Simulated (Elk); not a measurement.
# Which kernel shows the exciton? All-electron spectra of Na2S (Fm-3m)

Can a cheap TDDFT kernel stand in for the Bethe-Salpeter equation in Na2S (Fm-3m)?

Main program and level: Elk 11.2.3 (patched build); PBE with a scissors shift, linear response and BSE, all-electron APW+lo.

The database entry behind the starting cell differs from later determinations by our own check (about 0.15 % long), so it need not match the best structure at ambient conditions.

## Step 1: Starting point

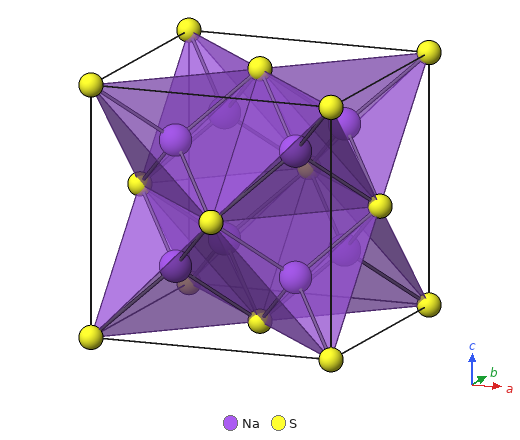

The cell as given, slightly off an axis (sodium purple, sulfur yellow). This picture shows the conventional cell, with its axes. Some periodic images of atoms are drawn too.

The cell and positions come from the Crystallography Open Database and are kept as given unless a step says otherwise.

## Step 2: Ground state

File elk.in:

```
tasks
  0

xctype
  20

rgkmax
  8.5

gmaxvr
  18.0

lmaxapw
  10

lmaxo
  8

nxlo
  2

lorbcnd
  .true.

autolinengy
  .true.

tshift
  .false.

ngridk
  6 6 6

swidth
  0.0005

maxscl
  80

sppath
  './'

avec
  -0.0000000000 6.1860184690 6.1860184690
  6.1860184690 -0.0000000000 6.1860184690
  6.1860184690 6.1860184690 -0.0000000000

atoms
  2
  'Na.in'
  2
  0.2500000000 0.2500000000 0.2500000000
  0.7500000000 0.7500000000 0.7500000000
  'S.in'
  1
  0.0000000000 0.0000000000 0.0000000000
```

On the command line:

```sh
OMP_NUM_THREADS=4 elk > log
```

Numbers of over 12 decimals in the logs are rounded to 6 here.

Output:

```text
┌─────────────────────────┐
│ Elk code version 11.2.3 │
└─────────────────────────┘

All units are atomic (Hartree, Bohr, etc.)

┌─────────────────────────────────────────────────┐
│ Ground-state run starting from atomic densities │
└─────────────────────────────────────────────────┘

Lattice vectors :
  -0.000000000       6.186018469       6.186018469
   6.186018469      -0.000000000       6.186018469
   6.186018469       6.186018469      -0.000000000

Reciprocal lattice vectors :
 -0.5078537462      0.5078537462      0.5078537462
  0.5078537462     -0.5078537462      0.5078537462
  0.5078537462      0.5078537462     -0.5078537462

Unit cell volume      :    473.4385662
Brillouin zone volume :   0.5239332643

Muffin-tin inner radius fraction :   0.1000000000E-01

Nuclei treated as point charges

Species : 1 (Na)
 parameters loaded from : Na.in
 name : sodium
 nuclear charge    :   -11.00000000
 electronic charge :    11.00000000
 atomic mass :    41907.78703
 muffin-tin radius :    2.200000000
 number of radial points in muffin-tin :    793
 inner part over the whole radius :   0.9883648912E-02
 number on inner part of muffin-tin    :    551
 approximate nuclear radius :   0.5574345702E-04
 number of mesh points to nuclear radius :    238
 atomic positions (lattice), magnetic fields (Cartesian) :
  1 :   0.25000000  0.25000000  0.25000000    0.00000000  0.00000000  0.00000000
  2 :  -0.25000000 -0.25000000 -0.25000000    0.00000000  0.00000000  0.00000000

Species : 2 (S)
 parameters loaded from : S.in
 name : sulphur
 nuclear charge    :   -16.00000000
 electronic charge :    16.00000000
 atomic mass :    58450.91931
 muffin-tin radius :    2.200000000
 number of radial points in muffin-tin :    793
 inner part over the whole radius :   0.9890556315E-02
 number on inner part of muffin-tin    :    554
 approximate nuclear radius :   0.6195814986E-04
 number of mesh points to nuclear radius :    251
 atomic positions (lattice), magnetic fields (Cartesian) :
  1 :   0.00000000  0.00000000  0.00000000    0.00000000  0.00000000  0.00000000

Total number of atoms per unit cell :    3
Total muffin-tin volume :    133.8067143
 ratio of muffin-tin to unit cell volume :   0.2826274069

Spin treatment :
 spin-unpolarised

Number of Bravais lattice symmetries :   48
Number of crystal symmetries         :   48
Crystal has inversion symmetry
Real symmetric eigensolver will be used

k-point grid :      6     6     6
k-point offset :    0.000000000       0.000000000       0.000000000
k-point set is reduced with full crystal symmetry group
Total number of k-points :       16

Muffin-tin radius times maximum |G+k| :    8.500000000
 using average radius
Maximum |G+k| for APW functions       :    3.863636364
Maximum (1/2)|G+k|²                   :    7.463842975
Maximum |G| for potential and density :    18.00000000
[...]
electron kinetic            :      727.24556880740
 core electron kinetic       :      613.51327677429
 Coulomb                     :     -1397.1376571371
 Coulomb potential           :     -1047.4972361685
 nuclear-nuclear             :     -125.74888070394
 electron-nuclear            :     -1497.9211791848
 Hartree                     :      226.53240275161
 Madelung                    :     -873.38903905286
 xc potential                :     -75.315230107574
 exchange                    :     -53.231932257500
 correlation                 :     -1.410050
 electron entropic           :    -0.11122047517424E-11
 total energy                :     -724.53407096341

Difference between fixed linearisation and Fermi energies (dlefe) :  -0.1150480617

Density of states at Fermi energy :   0.1999129984E-06
 (states/Hartree/unit cell)

Estimated indirect band gap :   0.1336533191
 from k-point 1 to k-point 1
Estimated direct band gap   :   0.1336533191
 at k-point 1

Charges :
 core                        :    14.00000000
 valence                     :    24.00000000
 interstitial                :    3.072569384
 muffin-tins (core leakage)
  species : 1 (Na)
   atom 1                    :    10.02650002     ( -0.9715865668E-07)
   atom 2                    :    10.02650002     ( -0.9715865668E-07)
  species : 2 (S)
   atom 1                    :    14.87443057     (  0.6837908557E-04)
 total in muffin-tins        :    34.92743062
 total calculated charge     :    37.99994440
 total charge                :    38.00000000
 error                       :   0.5560440750E-04

[... loops left out ...]

┌──────────────────┐
│ Loop number : 15 │
└──────────────────┘

Energies :
 Fermi                       :     0.19716213723746E-01
 sum of occupied eigenvalues :     -392.31319739946
 electron kinetic            :      726.07586773591
 core electron kinetic       :      613.23698890431
 Coulomb                     :     -1395.7926041126
 Coulomb potential           :     -1048.0865908612
 nuclear-nuclear             :     -125.74888070394
 electron-nuclear            :     -1494.5612217430
 Hartree                     :      224.51749833438
 Madelung                    :     -871.74930868199
 xc potential                :     -70.302474274145
 exchange                    :     -53.059554610397
 correlation                 :     -1.409567
 electron entropic           :    -0.10978113007478E-11
 total energy                :     -724.18585818824

Difference between fixed linearisation and Fermi energies (dlefe) :  -0.1185085610

Density of states at Fermi energy :   0.1999127097E-06
 (states/Hartree/unit cell)

Estimated indirect band gap :   0.9107854453E-01
 from k-point 1 to k-point 1
Estimated direct band gap   :   0.9107854453E-01
 at k-point 1

Charges :
 core                        :    14.00000000
 valence                     :    24.00000000
 interstitial                :    3.349559577
 muffin-tins (core leakage)
  species : 1 (Na)
   atom 1                    :    10.06227295     ( -0.9715865712E-07)
   atom 2                    :    10.06227295     ( -0.9715865712E-07)
  species : 2 (S)
   atom 1                    :    14.52589451     (  0.7000397501E-04)
 total in muffin-tins        :    34.65044042
 total calculated charge     :    37.99993879
 total charge                :    38.00000000
 error                       :   0.6121343274E-04

┌──────────────────────────────┐
│ Self-consistent loop stopped │
└──────────────────────────────┘

Wrote STATE.OUT
```

The job ended after 20 s (4 threads of Arm Neoverse V1, shared host; peak memory 0.27 GiB; 63 s of CPU time).

Gap 2.48 eV, least direct gap 2.48 eV on this mesh.

## Step 3: TB09 potential

The TB09 potential is fitted to give wider gaps than a GGA at the cost of a density functional; the difference of the two least direct gaps sets the scissors shift.

Edit elk.in of step 2 so:

```diff
@@ -4,3 +4,3 @@
 xctype
-  20
+  100 208 12
 
@@ -18,9 +18,3 @@
 
-nxlo
-  2
-
 lorbcnd
-  .true.
-
-autolinengy
   .true.
@@ -37,3 +31,12 @@
 maxscl
-  80
+  35
+
+mixtype
+  3
+
+epspot
+  1.e-5
+
+epsengy
+  1.0
```

On the command line:

```sh
OMP_NUM_THREADS=4 elk > log
```

Output:

```text
┌─────────────────────────┐
│ Elk code version 11.2.3 │
└─────────────────────────┘

All units are atomic (Hartree, Bohr, etc.)

┌─────────────────────────────────────────────────┐
│ Ground-state run starting from atomic densities │
└─────────────────────────────────────────────────┘

Lattice vectors :
  -0.000000000       6.186018469       6.186018469
   6.186018469      -0.000000000       6.186018469
   6.186018469       6.186018469      -0.000000000

Reciprocal lattice vectors :
 -0.5078537462      0.5078537462      0.5078537462
[...]
muffin-tins (core leakage)
  species : 1 (Na)
   atom 1                    :    10.04056036     ( -0.9715865668E-07)
   atom 2                    :    10.04056036     ( -0.9715865668E-07)
  species : 2 (S)
   atom 1                    :    14.70545844     (  0.6548231880E-04)
 total in muffin-tins        :    34.78657917
 total calculated charge     :    37.99994523
 total charge                :    38.00000000
 error                       :   0.5477425385E-04

Tran-Blaha '09 constant c :    1.329793872

┌──────────────────────────────┐
│ Self-consistent loop stopped │
└──────────────────────────────┘

Wrote STATE.OUT
[key lines of the parts left out:]
total energy                :     -669.25389712215
```

Elapsed: 64 s, on 4 threads; peak memory 0.27 GiB.

Gap 4.78 eV, least direct gap 4.78 eV on this mesh. The potential's own target was not met, but the gap had settled. The shift taken is 2.299 eV.

## Step 4: Shifted mesh for spectra

Spectra converge faster on a mesh shifted off the symmetry points, so the states are solved again there.

Edit elk.in of step 3 so:

```diff
@@ -4,3 +4,3 @@
 xctype
-  100 208 12
+  20
 
@@ -18,3 +18,9 @@
 
+nxlo
+  2
+
 lorbcnd
+  .true.
+
+autolinengy
   .true.
@@ -25,3 +31,3 @@
 ngridk
-  6 6 6
+  4 4 4
 
@@ -31,12 +37,9 @@
 maxscl
-  35
+  80
 
-mixtype
-  3
+vkloff
+  0.05 0.15 0.25
 
-epspot
-  1.e-5
-
-epsengy
-  1.0
+nempty
+  10
```

On the command line:

```sh
OMP_NUM_THREADS=4 elk > log
```

Output:

```text
┌─────────────────────────┐
│ Elk code version 11.2.3 │
└─────────────────────────┘

All units are atomic (Hartree, Bohr, etc.)

┌─────────────────────────────────────────────────┐
│ Ground-state run starting from atomic densities │
└─────────────────────────────────────────────────┘

Lattice vectors :
  -0.000000000       6.186018469       6.186018469
   6.186018469      -0.000000000       6.186018469
   6.186018469       6.186018469      -0.000000000

Reciprocal lattice vectors :
 -0.5078537462      0.5078537462      0.5078537462
[...]
interstitial                :    3.349285256
 muffin-tins (core leakage)
  species : 1 (Na)
   atom 1                    :    10.06219530     ( -0.9715865623E-07)
   atom 2                    :    10.06219530     ( -0.9715865623E-07)
  species : 2 (S)
   atom 1                    :    14.52632414     (  0.7000751800E-04)
 total in muffin-tins        :    34.65071474
 total calculated charge     :    37.99993880
 total charge                :    38.00000000
 error                       :   0.6119797199E-04

┌──────────────────────────────┐
│ Self-consistent loop stopped │
└──────────────────────────────┘

Wrote STATE.OUT
[key lines of the parts left out:]
total energy                :     -724.18578712328
```

It took 62 s on 4 threads; peak memory 0.3 GiB.

Gap 2.59 eV, least direct gap 2.59 eV on this mesh.

## Step 5: Independent particles

The simplest spectrum: a sum over transitions, no local fields.

Edit elk.in of step 4 so:

```diff
@@ -1,3 +1,4 @@
 tasks
-  0
+  120
+  121
 
@@ -33,8 +34,2 @@
 
-swidth
-  0.0005
-
-maxscl
-  80
-
 vkloff
@@ -44,2 +39,20 @@
   10
+
+swidth
+  0.00551
+
+scissor
+  0.08449
+
+gmaxrf
+  2.5
+
+wplot
+  275 100 0
+  0.0 0.5063
+
+optcomp
+  1 1
+  2 2
+  3 3
```

On the command line:

```sh
OMP_NUM_THREADS=4 elk > log
```

Output:

```text
┌─────────────────────────────────┐
│ Elk code version 11.2.3 started │
└─────────────────────────────────┘

Info(readinput): the functional depends on the density's gradient
 muffin-tin radial points multiplied by    2.00000
 (not where nrmtscf is given)

┌────────────────────┐
│ Current task : 120 │
└────────────────────┘

Info(genpmat): 1 of 64 k-points
Info(genpmat): 2 of 64 k-points
[... further progress lines ...]

Info(writepmat):
 momentum matrix elements written to file PMAT.OUT

┌────────────────────┐
│ Current task : 121 │
└────────────────────┘
Info(dielectric): 1 of 64 k-points
Info(dielectric): 2 of 64 k-points
[... further progress lines ...]

Info(dielectric):
 dielectric tensor written to EPSILON_ij.OUT
 optical conductivity written to SIGMA_ij.OUT
 for components
  i = 1, j = 1
  i = 2, j = 2
  i = 3, j = 3

┌──────────────────┐
│ Elk code stopped │
└──────────────────┘
```

Elapsed: 2.8 s, on 4 threads; peak memory 0.18 GiB.

ε(0) = 3.07, tallest peak 6.53 at 10.02 eV.

## Step 6: RPA with local fields

Local fields come in through the Hartree kernel.

Edit elk.in of step 5 so:

```diff
@@ -1,4 +1,3 @@
 tasks
-  120
-  121
+  320
 
@@ -47,3 +46,3 @@
 gmaxrf
-  2.5
+  1.5
 
@@ -57,2 +56,5 @@
   3 3
+
+fxctype
+  1
```

On the command line:

```sh
OMP_NUM_THREADS=4 elk > log
```

Output:

```text
┌─────────────────────────────────┐
│ Elk code version 11.2.3 started │
└─────────────────────────────────┘

Info(readinput): the functional depends on the density's gradient
 muffin-tin radial points multiplied by    2.00000
 (not where nrmtscf is given)

┌────────────────────┐
│ Current task : 320 │
└────────────────────┘
Info(tddftlr): 1 of 64 k-points
Info(tddftlr): 2 of 64 k-points
[... further progress lines ...]

Info(tddftlr):
 Dielectric tensor written to EPSILON_TDDFT_ij.OUT
 Inverse written to EPSINV_TDDFT_ij.OUT
 Macroscopic part written to EPSM_TDDFT_ij.OUT
 for components
  i = 1, j = 1
  i = 2, j = 2
  i = 3, j = 3

 Faraday angle parameters Δδ and Δβ written to FARADAY.OUT
 MOKE Kerr angle written to KERR_TDDFT.OUT
 Magnetic linear dichroism (MLD) spectrum written to MLD.OUT

 Note that the q-vector is zero and therefore the head of the
 tensor is a 3 × 3 matrix and the wings are 3 × ngrf matrices

┌──────────────────┐
│ Elk code stopped │
└──────────────────┘
```

It took 13 s on 4 threads; peak memory 0.21 GiB; 48 s of CPU time.

ε(0) = 2.66, tallest peak 4.38 at 7.31 eV.

## Step 7: Bootstrap kernel

The bootstrap kernel is long-ranged and tied to the screening, and can bind an exciton.

Edit elk.in of step 6 so:

```diff
@@ -58,3 +58,3 @@
 fxctype
-  1
+  210
```

On the command line:

```sh
OMP_NUM_THREADS=4 elk > log
```

Output:

```text
┌─────────────────────────────────┐
│ Elk code version 11.2.3 started │
└─────────────────────────────────┘

Info(readinput): the functional depends on the density's gradient
 muffin-tin radial points multiplied by    2.00000
 (not where nrmtscf is given)

┌────────────────────┐
│ Current task : 320 │
└────────────────────┘
Info(tddftlr): 1 of 64 k-points
Info(tddftlr): 2 of 64 k-points
[... further progress lines ...]
Info(tddftlr): done 10 bootstrap iterations
 head of matrix v⁻¹⸍² f_xc v⁻¹⸍² :   0.2420537129
  multiplied by -4π gives α :   -3.041736664

Info(tddftlr):
 Dielectric tensor written to EPSILON_TDDFT_ij.OUT
 Inverse written to EPSINV_TDDFT_ij.OUT
 Macroscopic part written to EPSM_TDDFT_ij.OUT
 for components
  i = 1, j = 1
  i = 2, j = 2
  i = 3, j = 3

 Faraday angle parameters Δδ and Δβ written to FARADAY.OUT
 MOKE Kerr angle written to KERR_TDDFT.OUT
 Magnetic linear dichroism (MLD) spectrum written to MLD.OUT

 Note that the q-vector is zero and therefore the head of the
 tensor is a 3 × 3 matrix and the wings are 3 × ngrf matrices

┌──────────────────┐
│ Elk code stopped │
└──────────────────┘
```

Wall time 13 s (4 threads); peak memory 0.21 GiB; 48 s of CPU time.

ε(0) = 3.11, tallest peak 5.80 at 7.16 eV.

## Step 8: Adiabatic LDA kernel

A local kernel lacks the 1/q² term that binds excitons in a solid.

Edit elk.in of step 7 so:

```diff
@@ -58,3 +58,3 @@
 fxctype
-  210
+  3
```

On the command line:

```sh
OMP_NUM_THREADS=4 elk > log
```

Output:

```text
┌─────────────────────────────────┐
│ Elk code version 11.2.3 started │
└─────────────────────────────────┘

Info(readinput): the functional depends on the density's gradient
 muffin-tin radial points multiplied by    2.00000
 (not where nrmtscf is given)

┌────────────────────┐
│ Current task : 320 │
└────────────────────┘
Info(tddftlr): 1 of 64 k-points
Info(tddftlr): 2 of 64 k-points
[... further progress lines ...]

Info(tddftlr):
 Dielectric tensor written to EPSILON_TDDFT_ij.OUT
 Inverse written to EPSINV_TDDFT_ij.OUT
 Macroscopic part written to EPSM_TDDFT_ij.OUT
 for components
  i = 1, j = 1
  i = 2, j = 2
  i = 3, j = 3

 Faraday angle parameters Δδ and Δβ written to FARADAY.OUT
 MOKE Kerr angle written to KERR_TDDFT.OUT
 Magnetic linear dichroism (MLD) spectrum written to MLD.OUT

 Note that the q-vector is zero and therefore the head of the
 tensor is a 3 × 3 matrix and the wings are 3 × ngrf matrices

┌──────────────────┐
│ Elk code stopped │
└──────────────────┘
```

Elapsed: 15 s, on 4 threads; peak memory 0.21 GiB; 51 s of CPU time.

ε(0) = 2.77, tallest peak 4.76 at 7.31 eV.

## Step 9: Inverse dielectric matrix

The static inverse dielectric matrix screens the electron-hole attraction in the next steps.

Edit elk.in of step 8 so:

```diff
@@ -1,3 +1,3 @@
 tasks
-  320
+  180
 
@@ -46,3 +46,3 @@
 gmaxrf
-  1.5
+  2.5
 
@@ -56,5 +56,2 @@
   3 3
-
-fxctype
-  3
```

On the command line:

```sh
OMP_NUM_THREADS=4 elk > log
```

Output:

```text
┌─────────────────────────────────┐
│ Elk code version 11.2.3 started │
└─────────────────────────────────┘

Info(readinput): the functional depends on the density's gradient
 muffin-tin radial points multiplied by    2.00000
 (not where nrmtscf is given)

┌────────────────────┐
│ Current task : 180 │
└────────────────────┘

Info(epsinv): 1 of 8 q-points
Info(epsinv): 2 of 8 q-points
[... further progress lines ...]

Info(writeepsinv):
 inverse RPA dielectric function, ϵ⁻¹(G,G',q,w), written to EPSINV.OUT

┌──────────────────┐
│ Elk code stopped │
└──────────────────┘
```

It took 3.1 min on 4 threads; peak memory 0.22 GiB.

## Step 10: BSE

Light makes an electron and a hole together. The Bethe-Salpeter equation adds their screened attraction and their exchange, in a window of bands around the gap.

Edit elk.in of step 9 so:

```diff
@@ -1,3 +1,5 @@
 tasks
-  180
+  185
+  186
+  187
 
@@ -57,2 +59,8 @@
 
+nvbse
+  4
+
+ncbse
+  4
+
 sppath
```

On the command line:

```sh
OMP_NUM_THREADS=4 elk > log
```

Output:

```text
┌─────────────────────────────────┐
│ Elk code version 11.2.3 started │
└─────────────────────────────────┘

Info(readinput): the functional depends on the density's gradient
 muffin-tin radial points multiplied by    2.00000
 (not where nrmtscf is given)

┌────────────────────┐
│ Current task : 185 │
└────────────────────┘

Info(writehmlbse): setting up BSE Hamiltonian matrix
Info(hmlxbse): 1 of 64 k-points
Info(hmlxbse): 2 of 64 k-points
[... further progress lines ...]

Info(writehmlbse): BSE Hamiltonian matrix written to HMLBSE.OUT

┌────────────────────┐
│ Current task : 186 │
└────────────────────┘
Info(writeevbse): diagonalising the BSE Hamiltonian matrix

Info(writeevbse):
 BSE eigenvectors and eigenvalues written to EVBSE.OUT
 BSE eigenvalues written to EIGVAL_BSE.OUT

┌────────────────────┐
│ Current task : 187 │
└────────────────────┘

Info(dielectric_bse):
 dielectric tensor written to EPSILON_BSE_ij.OUT
 for components
  i = 1, j = 1
  i = 2, j = 2
  i = 3, j = 3

┌──────────────────┐
│ Elk code stopped │
└──────────────────┘
```

The job ended after 2 min (4 threads; peak memory 0.24 GiB; 8.7 min of CPU time).

ε(0) = 3.33, tallest peak 8.04 at 4.91 eV; lowest state 3.992 eV.

The ε₂, BSE has structure finer than the step of the table below, so its rows give means over 0.5 eV, whole bins alone (the curve runs from 0 to 13.7 eV). Peaks (eV: height): 4.01: 5.94, 4.91: 8.04, 6.36: 5.41, 7.56: 5.84, 8.82: 4.00.

Broadening 0.15 eV; scissors 2.30 eV from TB09; shifted mesh; transition window only; mean of xx, yy and zz. Limits: finite bands, cutoff and mesh; exciton not shown settled in the k mesh. The ε₂, BSE by photon energy; means over each step:

| photon energy (eV) | ε₂, BSE |
| --- | --- |
| 0.5 | 0.0117 |
| 1.0 | 0.0251 |
| 1.5 | 0.0423 |
| 2.0 | 0.0680 |
| 2.5 | 0.113 |
| 3.0 | 0.220 |
| 3.5 | 0.726 |
| 4.0 | 3.92 |
| 4.5 | 2.09 |
| 5.0 | 5.69 |
| 5.5 | 3.32 |
| 6.0 | 2.94 |
| 6.5 | 4.36 |
| 7.0 | 2.04 |
| 7.5 | 4.79 |
| 8.0 | 3.51 |
| 8.5 | 3.00 |
| 9.0 | 3.23 |
| 9.5 | 1.89 |
| 10.0 | 1.08 |
| 10.5 | 0.606 |
| 11.0 | 0.219 |
| 11.5 | 0.108 |
| 12.0 | 0.0627 |
| 12.5 | 0.0463 |
| 13.0 | 0.0352 |

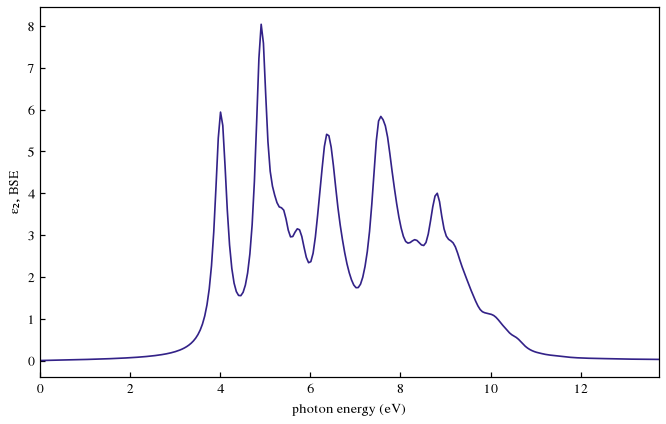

ε₂, BSE against photon energy.

(Part 1 of 2 ends here.)

[Paths, hosts, dates, memory and timing lines, banners, echoed tables and standing remarks are left out of the program output.]

[Logs are printed without paths, hosts, clocks, repeated set-up lines and the standing remarks that a program may print on its own settings, such as how far it seeks lower states.]

[Runs of the session that timed out or met a known fault of the program may be left out.]

[Hosts, paths, dates, database ids (printed as entryN), source tags and the programs' standing remarks are cut or masked in the printed files.]
